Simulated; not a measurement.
# Single-point calculation of PdPtSe$_{2}$

The run: single-point calculation of PdPtSe$_{2}$ (8 atoms in the cell). Method and program: DFT, PBE, plane waves, PAW, Ueff = 1 eV on Pt d, no spin polarisation.

The structure was made by a generator, so it may or may not be a known phase. Figures and captions count atoms from 1; the log counts them from 0 in places.

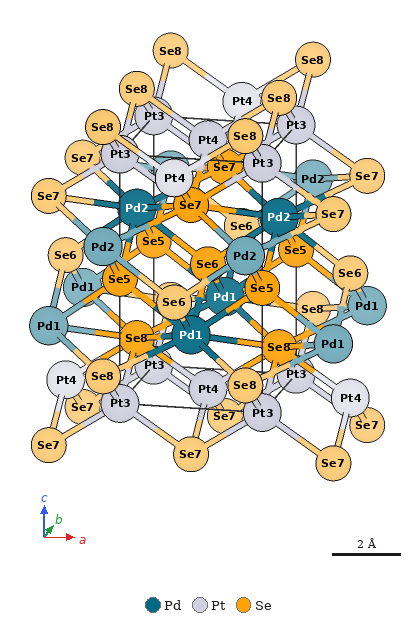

The structure (ball-and-stick view of the cell of the calculation, seen slightly off an axis; neighbours outside the cell are drawn fainter; atoms are numbered from 1 in the order of the input). An atom can appear more than once, as a periodic image.

**Input file**
```yaml
crystal:
  lattice:
    - [4.3261202978, 0.0, 0.0]
    - [0.0, 4.3261202978, 0.0]
    - [0.0, 0.0, 7.6539541479]
  atoms:
    - { symbol: Pd, position: [0.5, 0.0, 0.2937793166] }
    - { symbol: Pd, position: [0.0, 0.5, 0.7062206834] }
    - { symbol: Pt, position: [0.0, 0.0, 0.0] }
    - { symbol: Pt, position: [0.5, 0.5, 0.0] }
    - { symbol: Se, position: [0.0, 0.0, 0.5] }
    - { symbol: Se, position: [0.5, 0.5, 0.5] }
    - { symbol: Se, position: [0.5, 0.0, 0.8144576859] }
    - { symbol: Se, position: [0.0, 0.5, 0.1855423141] }
basis:
  ecutwfc: 420
kpoints:
  mp_grid: { grid: [10, 10, 6] }
hamiltonian:
  xc: pbe
  hubbard: { sites: [{ species: Pt, l: d, u_eff: 1.0 }], double_counting: fll }
scf:
  occupations: { method: gaussian, width: 0.1 }
output:
  forces: true
  eigenvalues: true
  stress: true
```

Run on 1 thread of Arm Neoverse V2, 24 GiB of memory available, shared host.

Run as:
```bash
dft run input.yaml --threads 1 --pin off --max-ram 2560MiB --backend cpu --events-out ev --progress --plain --runs-dir out
```

**Output**
```
Pd: projections on atomic orbitals take those of the free atom [Ar 3d10] 4s2 4p6 4d10, of charge +0.00 (hamiltonian.pseudopotentials.projection_atoms); the dataset's partial waves leave at most 1.0e-5 of an orbital's norm unspanned inside its sphere
Pt: projections on atomic orbitals take those of the free atom [Kr 4d10 4f14] 5s2 5p6 5d9 6s1, of charge +0.00 (hamiltonian.pseudopotentials.projection_atoms); the dataset's partial waves leave at most 9.1e-5 of an orbital's norm unspanned inside its sphere
Se: projections on atomic orbitals take those of the free atom [Ar] 3d10 4s2 4p4, of charge +0.00 (hamiltonian.pseudopotentials.projection_atoms); the dataset's partial waves leave at most 2.3e-6 of an orbital's norm unspanned inside its sphere
Engine: dft, aarch64-unknown-linux-gnu
Pseudopotentials: kind: paw
Pseudopotential: Pd, paw, valence charge 18, recommended cutoff 420 eV (normal), Pd.paw
Pseudopotential: Pt, paw, valence charge 18, recommended cutoff 420 eV (normal), Pt.paw
Pseudopotential: Se, paw, valence charge 16, recommended cutoff 420 eV (normal), Se.paw
Functional definition: PBE
  parameter kappa = 0.804
  parameter beta = 0.06672455060314922
  exchange = pbe_x(kappa = kappa, mu = beta*pi^2/3)
  correlation = pbe_c(beta = beta)
Crystal: 8 atoms, lattice volume = 143.246 Å³
Basis set: ecut = 420 eV, 2801 PW (Γ), exchange–correlation on 60×60×108 points (8 copies of the dense FFT grid, shifted against one another)
Bands: 82, of which v1, the nominal top of the filled ones, is band 68 counted from 1 (67 counted from 0)
Symmetry: 16 space group operations
Space group: P4/nmm (ITA 129), of the structure as read, at distance tolerance 5.2e-5 Å
k-points: 84 of 600
Non-local potential: Pd, projectors of the file, l = 0: 2, l = 1: 2, l = 2: 2, l = 3: 1
Non-local potential: Pt, projectors of the file, l = 0: 3, l = 1: 2, l = 2: 2, l = 3: 1
Non-local potential: Se, projectors of the file, l = 0: 2, l = 1: 2, l = 2: 3, l = 3: 1
PAW form: soft (Blöchl's): semilocal exchange-correlation on the pseudo side does not see the compensation charge
PAW one-centre angular grid: Pd, 590 points (default); XC on 64 Gauss nodes
PAW one-centre angular grid: Pt, 590 points (default); XC on 64 Gauss nodes
PAW one-centre angular grid: Se, 590 points (default); XC on 64 Gauss nodes
Initial density: superposition of atomic densities (chi_scale 0.1, normalization cell, long waves of neutral atoms under a Hubbard term (reshape's long-wave potential 0.20 eV rms, cloud 2.59 Å wide))
Initial wavefunctions: pseudopotential atomic-orbital guess
Functional: x = pbe(κ = 0.804, μ = 0.2195149727645171), c = pbe(β = 0.06672455060314922)
SCF iter   1: F=—  HF=-60869.031456 eV  |F-HF|=—  |Δ(HF+E_count)|=         —  Δρ=8.63e-2  dr2=2.34e1  ethr=3.10e-3  ⟨swp⟩=5.1  Hψ=21919  notcnv=0  defer=18
preconditioner: auto → Kerker (q_TF=auto, 2.705 Å⁻¹)  [metal: Δε(μ)=0.026 eV  Ē_g=8.991 eV  σ=0.100 eV  W_gap=0.14  n_scr=46 (ndim 8)  ℏωp=24.8 eV  f_vac=0.000  D(μ)=4.76/eV (n_scr^D=36)]
SCF iter   2: F=—  HF=-60867.385953 eV  |F-HF|=—  |Δ(HF+E_count)|=    1.65e0  Δρ=4.98e-2  dr2=3.93e0  ethr=3.10e-3  ⟨swp⟩=2.8  Hψ=13624  notcnv=0  defer=545
SCF iter   3: F=—  HF=-60866.852203 eV  |F-HF|=—  |Δ(HF+E_count)|=   5.34e-1  Δρ=1.96e-2  dr2=1.14e0  ethr=2.89e-3  ⟨swp⟩=2.0  Hψ=8929  notcnv=0  defer=548
SCF iter   4: F=—  HF=-60866.641840 eV  |F-HF|=—  |Δ(HF+E_count)|=   2.10e-1  Δρ=8.16e-3  dr2=1.85e-1  ethr=8.38e-4  ⟨swp⟩=2.0  Hψ=9173  notcnv=0  defer=548
SCF iter   5: F=—  HF=-60866.619324 eV  |F-HF|=—  |Δ(HF+E_count)|=   2.25e-2  Δρ=2.52e-3  dr2=2.17e-2  ethr=1.36e-4  ⟨swp⟩=1.9  Hψ=7729  notcnv=0  defer=559
SCF iter   6: F=—  HF=-60866.617724 eV  |F-HF|=—  |Δ(HF+E_count)|=   1.60e-3  Δρ=7.43e-4  dr2=1.96e-3  ethr=1.60e-5  ⟨swp⟩=1.2  Hψ=6802  notcnv=0  defer=555
SCF iter   7: F=—  HF=-60866.617467 eV  |F-HF|=—  |Δ(HF+E_count)|=   2.57e-4  Δρ=3.91e-4  dr2=6.20e-4  ethr=1.44e-6  ⟨swp⟩=2.0  Hψ=10768  notcnv=0  defer=555
SCF iter   8: F=—  HF=-60866.617346 eV  |F-HF|=—  |Δ(HF+E_count)|=   1.21e-4  Δρ=1.69e-4  dr2=6.20e-5  ethr=4.56e-7  ⟨swp⟩=2.0  Hψ=10094  notcnv=0  defer=555
SCF iter   9: F=—  HF=-60866.617332 eV  |F-HF|=—  |Δ(HF+E_count)|=   1.43e-5  Δρ=4.15e-5  dr2=3.79e-6  ethr=4.56e-8  ⟨swp⟩=2.0  Hψ=9885  notcnv=0  defer=555
SCF iter  10: F=—  HF=-60866.617332 eV  |F-HF|=—  |Δ(HF+E_count)|=   3.74e-7  Δρ=1.95e-5  dr2=7.64e-7  ethr=2.79e-9  ⟨swp⟩=2.0  Hψ=10669  notcnv=0  defer=555
SCF iter  11: F=—  HF=-60866.617332 eV  |F-HF|=—  |Δ(HF+E_count)|=   1.24e-7  Δρ=8.27e-6  dr2=1.35e-7  ethr=5.62e-10  ⟨swp⟩=2.0  Hψ=10693  notcnv=0  defer=555
SCF iter  12: F=-60866.617332 eV  HF=-60866.617332 eV  |F-HF|=3.34e-9  |Δ(HF+E_count)|=   1.01e-8  Δρ=2.77e-6  dr2=1.36e-8  ethr=7.35e-11  ⟨swp⟩=8.5  Hψ=26564  notcnv=0
SCF 1 converged in 12 iterations: F = -60866.617332 eV  dr2 = 1.36e-8
  greatest PAW one-centre occupation: 1.000 electrons in one spin orbital (limit 2), on the Pt atom at site 3 (counted from 0), in its partial waves of l = 0
```

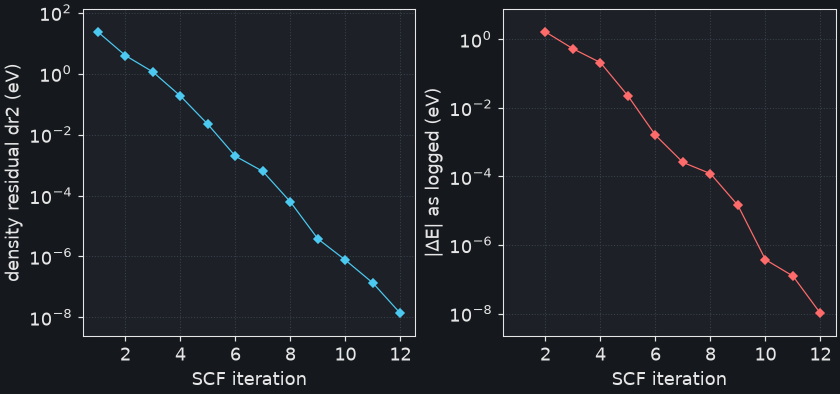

Convergence of the self-consistent field: density residual dr2 and size of the energy change against the SCF iteration. The residual falls at every step.

```
SCF converged after 12 iterations
Free energy (F): -60866.617332 eV
Harris-Foulkes:  -60866.617332 eV  (|F-HF|=3.34e-9)
Internal energy: -60866.596995 eV  (E = F + TS)
E sigma→0 (E₀):  -60866.607163 eV
Entropy (-TS):   -0.020337 eV (-2.542 meV/atom)
Fermi energy:    15.746329 eV
--- Per-component energies (eV) ---
  E_band       = -2091.963399
  E_kinetic    = 2773.144009
  E_local      = -15653.489525  (includes V_loc(G=0)·N_el)
  E_nonlocal   = -1533.051366
  E_hartree    = 7060.747764
  E_xc         = -1274.133588
  E_vxc        = -1417.033477  (∫ρ·V_xc dr)
  E_hubbard    = 0.803775  (on-site DFT+U / exact-exchange correction)
  E_vhub       = -7.490457  (the Hubbard potential's part of the band-sum identity)
  E_paw        = -34062.895946  (= ΣΔE_a)
  E_vpaw       = -375.543888  (= ΣTr[D̂ρ^β])
  E_aug_tail   = -0.001573  (compensation charges beyond the density's cutoff)
  E_ewald      = -18177.720544
  E_smearing   = -0.020337  (= −TS)
  E_closure    = 0.000000  (closes the sum)
  Σ components = -60866.617332   (vs F -60866.617332, Δ=0.00e0)
--- Forces (eV/Å), atoms counted from 1 ---
  atom   1  Pd     0.00000000     0.00000000    -0.01070617
  atom   2  Pd     0.00000000     0.00000000     0.01070617
  atom   3  Pt     0.00000000     0.00000000    -0.00000000
  atom   4  Pt     0.00000000     0.00000000     0.00000000
  atom   5  Se     0.00000000     0.00000000     0.00000000
  atom   6  Se     0.00000000     0.00000000     0.00000000
  atom   7  Se     0.00000000     0.00000000    -0.05123303
  atom   8  Se     0.00000000     0.00000000     0.05123303
  max |Σ_I F_I| component: 6.94e-18 eV/Å
--- Stress (GPa, compression-positive) ---
        0.018375       0.000000       0.000000
        0.000000       0.018375       0.000000
        0.000000       0.000000      -0.082494
  P = ⅓ Tr σ = -0.0152 GPa (-0.152 kbar)
--- Band table (eV; the first three rows and the last of 84) ---
  k-point 0: bands = ["-82.4818", "-82.4768", "-68.6512", "-68.6512", "-36.8089", "-36.8089", "-36.7316", "-36.7316", "-36.7314", "-36.7164", "-34.4158", "-34.4158", "-34.4154", "-34.4154", "-34.3851", "-34.3850", "-33.5235", "-33.5218", "-33.5206", "-33.5205", "-33.4680", "-33.4680", "-33.4673", "-33.4673", "-33.4480", "-33.4477", "-33.0460", "-33.0404", "-33.0370", "-33.0311", "-33.0148", "-33.0148", "-33.0131", "-33.0131", "-33.0086", "-33.0035", "0.0627", "1.3724", "1.5832", "3.4470", "8.6825", "9.2376", "9.5568", "9.5568", "9.8538", "9.8538", "10.5435", "11.0331", "11.0331", "11.1464", "11.6972", "12.1248", "12.7525", "12.7632", "12.7632", "13.0752", "13.0752", "13.0753", "13.1140", "13.3401", "13.3978", "13.4907", "14.0831", "14.5985", "15.3608", "15.5369", "15.5369", "15.9090", "15.9090", "16.1633", "16.5225", "17.0218", "17.0218", "18.6045", "19.0625", "20.2602", "21.4963", "21.4963", "21.7416", "21.7416", "21.9535", "22.4748"]
  k-point 1: bands = ["-82.4818", "-82.4768", "-68.6512", "-68.6512", "-36.8089", "-36.8089", "-36.7316", "-36.7316", "-36.7314", "-36.7164", "-34.4157", "-34.4157", "-34.4154", "-34.4154", "-34.3852", "-34.3849", "-33.5235", "-33.5218", "-33.5206", "-33.5205", "-33.4680", "-33.4680", "-33.4673", "-33.4673", "-33.4480", "-33.4477", "-33.0460", "-33.0404", "-33.0370", "-33.0311", "-33.0148", "-33.0148", "-33.0131", "-33.0131", "-33.0086", "-33.0035", "0.0970", "1.1745", "1.7523", "3.4482", "8.5815", "9.3682", "9.5370", "9.5370", "9.8972", "9.8972", "10.5442", "10.9957", "10.9957", "11.0003", "11.6847", "12.3711", "12.5663", "12.5663", "12.6623", "13.0283", "13.1607", "13.2821", "13.3730", "13.3730", "13.4903", "13.5002", "14.0017", "14.5985", "15.3410", "15.5676", "15.5676", "15.7706", "15.7706", "16.3738", "16.5199", "16.9917", "16.9917", "18.6229", "18.8649", "19.9295", "21.1430", "21.1431", "21.7284", "22.3843", "22.3843", "22.5933"]
  k-point 2: bands = ["-82.4818", "-82.4768", "-68.6512", "-68.6512", "-36.8089", "-36.8089", "-36.7316", "-36.7316", "-36.7314", "-36.7164", "-34.4157", "-34.4157", "-34.4154", "-34.4154", "-34.3854", "-34.3847", "-33.5235", "-33.5218", "-33.5206", "-33.5205", "-33.4680", "-33.4680", "-33.4673", "-33.4673", "-33.4480", "-33.4477", "-33.0460", "-33.0404", "-33.0370", "-33.0311", "-33.0148", "-33.0148", "-33.0131", "-33.0131", "-33.0086", "-33.0035", "0.1826", "0.9311", "1.9213", "3.4507", "8.4383", "9.5068", "9.5068", "9.5834", "9.9804", "9.9804", "10.5455", "10.7993", "10.9158", "10.9158", "11.6115", "12.3797", "12.3797", "12.6016", "12.8526", "12.9830", "13.1257", "13.2057", "13.4867", "13.6624", "13.7614", "13.8428", "13.8428", "14.5985", "15.1716", "15.1716", "15.3579", "15.9960", "15.9960", "16.5146", "16.7884", "16.7884", "16.8584", "18.2449", "18.6644", "19.6178", "21.0043", "21.0043", "21.3324", "22.5618", "23.2745", "23.2745"]
  k-point 83: bands = ["-82.4797", "-82.4797", "-68.6513", "-68.6513", "-36.8168", "-36.8168", "-36.7246", "-36.7246", "-36.7236", "-36.7236", "-34.4158", "-34.4158", "-34.4155", "-34.4155", "-34.3851", "-34.3851", "-33.5223", "-33.5223", "-33.5204", "-33.5204", "-33.4691", "-33.4691", "-33.4682", "-33.4682", "-33.4479", "-33.4479", "-33.0391", "-33.0391", "-33.0386", "-33.0386", "-33.0155", "-33.0155", "-33.0138", "-33.0138", "-33.0054", "-33.0054", "1.5034", "1.5034", "2.0978", "2.0978", "8.3000", "8.3000", "8.7862", "8.7862", "10.6279", "10.6279", "11.0339", "11.0339", "11.3436", "11.3436", "12.0772", "12.0772", "12.4576", "12.4576", "12.4659", "12.4659", "12.5114", "12.5114", "13.3116", "13.3116", "13.3441", "13.3441", "13.6892", "13.6892", "14.5178", "14.5178", "14.8340", "14.8340", "15.5454", "15.5454", "17.4678", "17.4678", "18.1752", "18.1752", "20.3848", "20.3848", "23.7292", "23.7292", "23.7334", "23.7334", "24.7506", "24.7506"]
Occupation matrices written to [file]
```

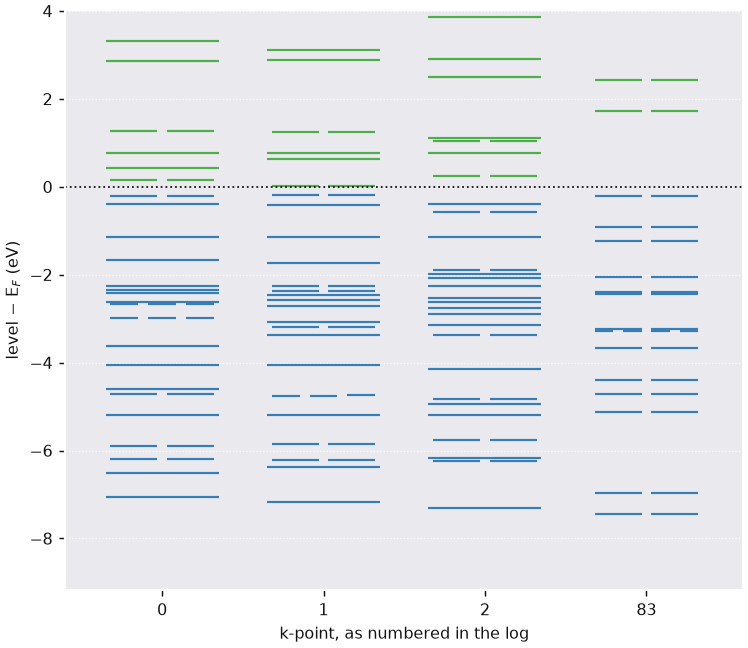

Kohn–Sham levels near the Fermi level (dotted) at the few k-points that the log prints; levels within 0.02 eV of each other stand side by side. The system is metallic on the full mesh.

**Key numbers**

- outcome: converged
- space group (tolerance 0.01 Å): P4/nmm (129)
- electrons treated: 136
- free energy: −60866.6173 eV
- Fermi energy: 15.746 eV
- gap on the k-point mesh: none (metallic)
- pressure: −0.02 GPa
- largest force (length of the vector): 0.051 eV/Å
- wall time: 92 s
- peak memory: 1.3 GiB

Settings chosen away from the usual ones: hamiltonian.hubbard set to {"sites": [{"species": "Pt", "l": "d", "u_eff": 1.0}], "double_counting": "fll"}. Spin–orbit coupling is left out, which matters for Pt.
